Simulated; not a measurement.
## Single-point calculation of C2H6GaSb (charge −1)

The run: single-point calculation of C2H6GaSb, charge −1, multiplicity 10. Method and program: UKS wB97/def2-TZVP.

Some settings of this run were made unusual or wrong on purpose. The geometry comes from this level: PBE0-D4/def2-TZVP. Figures and captions count atoms from 1; the log counts them from 0 in places.

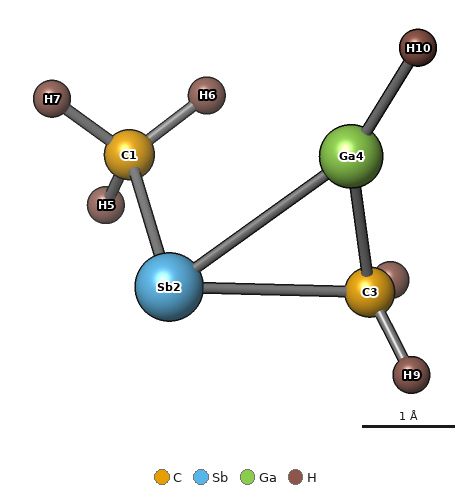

Fig. 1: The structure (ball-and-stick view, seen at a tilt; atoms are numbered from 1 in the order of the input). Sticks mark near contacts.

The input:
```yaml
crystal:
  periodic: [false, false, false]
  atoms:
    - {symbol: C, position_ang: [0.521666, 1.649505, -0.223085]}
    - {symbol: Sb, position_ang: [0.981759, 0.067053, 1.210685]}
    - {symbol: C, position_ang: [-0.909166, -1.068993, 0.742199]}
    - {symbol: Ga, position_ang: [0.392601, -1.684022, -0.566447]}
    - {symbol: H, position_ang: [-0.032043, 2.427826, 0.302869]}
    - {symbol: H, position_ang: [-0.083810, 1.295059, -1.058404]}
    - {symbol: H, position_ang: [1.451689, 2.065776, -0.609139]}
    - {symbol: H, position_ang: [-1.760560, -0.443796, 0.483146]}
    - {symbol: H, position_ang: [-1.153653, -1.753577, 1.553752]}
    - {symbol: H, position_ang: [0.591506, -2.554822, -1.835586]}
basis:
  gaussian: {orbitals: def2-TZVP}
total_charge: -1
magnetization: {spin_polarized: true, initial_magnetization: 9}
hamiltonian: {xc: {name: wB97}, pseudopotentials: {relativity: none}}
output: {forces: true}
```

Machine: 4 threads of Arm Neoverse V2, 23 GiB of memory available, shared host.

Launch command:
```bash
dft run in.yaml --threads 4 --pin off --events-out ev --progress --plain --max-ram 10444MiB
```

Output:
```
Functional definition: wB97
  name "wB97"
  cite "Chai & Head-Gordon, J. Chem. Phys. 128, 084106 (2008) doi:10.1063/1.2834918"
  cite "Becke, J. Chem. Phys. 107, 8554 (1997) doi:10.1063/1.475007"
  parameter omega = 0.4/bohr
  parameter cx1 = 1.13116
  parameter cx2 = -2.74915
  parameter cx3 = 12.0900
  parameter cx4 = -5.71642
  parameter css1 = -2.55352
  parameter css2 = 11.8926
  parameter css3 = -26.9452
  parameter css4 = 17.0927
  parameter cos1 = 3.99051
  parameter cos2 = -17.0066
  parameter cos3 = 1.07292
  parameter cos4 = 8.88211
  # The coefficients of nought are those of the uniform gas.
  exchange = spin_sum(e_x_unif_sr(omega)*poly(b97_u_x, 1, cx1, cx2, cx3, cx4)) + exact_x_lr(omega)
  correlation = spin_sum(e_c_pw_same_spin*poly(b97_u_same, 1, css1, css2, css3, css4))
      + integral(e_c_pw_opposite_spin*poly(b97_u_opposite, 1, cos1, cos2, cos3, cos4))
1375 factors; their error is unknown
453 factors; integrals over basis functions are off by at most 1.8e-5 eV
mean field evaluation 1: about -61067.4120 eV, gradient 2.3e1 eV
mean field evaluation 2: about -61069.2240 eV, gradient 2.2e1 eV
mean field evaluation 4: about -61070.5416 eV, gradient 2.1e0 eV
mean field evaluation 8: about -61070.7935 eV, gradient 5.5e-1 eV
mean field evaluation 16: about -61070.7912 eV, gradient 1.5e-2 eV
mean field evaluation 32: about -61070.7783 eV, gradient 1.3e0 eV
mean field -61070.79120350 eV, -2244.3101814595 hartree, gradient 7.6e-5 eV, S^2 24.764803; 2 other end points of the search recorded, 0 dependent functions left out
the calculation of the forces begins
reference -61070.79120553 eV, -2244.3101815343 hartree; 41, 32 occupied and 155, 164 virtual orbitals, 1375 factors
Total energy: -61070.79120553 eV, -2244.3101815343 hartree
Atom 0 at     0.521666     1.649505    -0.223085 Å, force    -1.673084     5.764355    -4.783273 eV/Å
Atom 1 at     0.981759     0.067053     1.210685 Å, force     6.036932     0.842968     7.609141 eV/Å
Atom 2 at    -0.909166    -1.068993     0.742199 Å, force    -6.878941    -1.499547     1.832317 eV/Å
Atom 3 at     0.392601    -1.684022    -0.566447 Å, force     0.364335    -1.216081    -1.339355 eV/Å
Atom 4 at    -0.032043     2.427826     0.302869 Å, force     0.098280    -0.204335     0.607893 eV/Å
Atom 5 at    -0.083810     1.295059    -1.058404 Å, force    -0.056160    -0.900261     0.113745 eV/Å
Atom 6 at     1.451689     2.065776    -0.609139 Å, force     0.427824    -0.385764     0.316777 eV/Å
Atom 7 at    -1.760560    -0.443796     0.483146 Å, force     0.221958     0.428207    -0.535865 eV/Å
Atom 8 at    -1.153653    -1.753577     1.553752 Å, force     0.522269    -0.121803     0.285924 eV/Å
Atom 9 at     0.591506    -2.554822    -1.835586 Å, force     0.936589    -2.707739    -4.107303 eV/Å
Dipole moment:    -0.216970     0.961044     0.207115 e Å
```

What the run reported:

- outcome: converged
- total energy: −61070.7912 eV
- ⟨S²⟩: 24.765
- SCF solution under orbital rotations: stable
- largest force (length of the vector): 9.750 eV/Å
- wall time: 16 s (CPU time 61 s)
- peak memory: 0.63 GiB

A setting was made wrong on purpose: spin. The run converged all the same; its numbers are those of the faulty input and shouldn't be used.
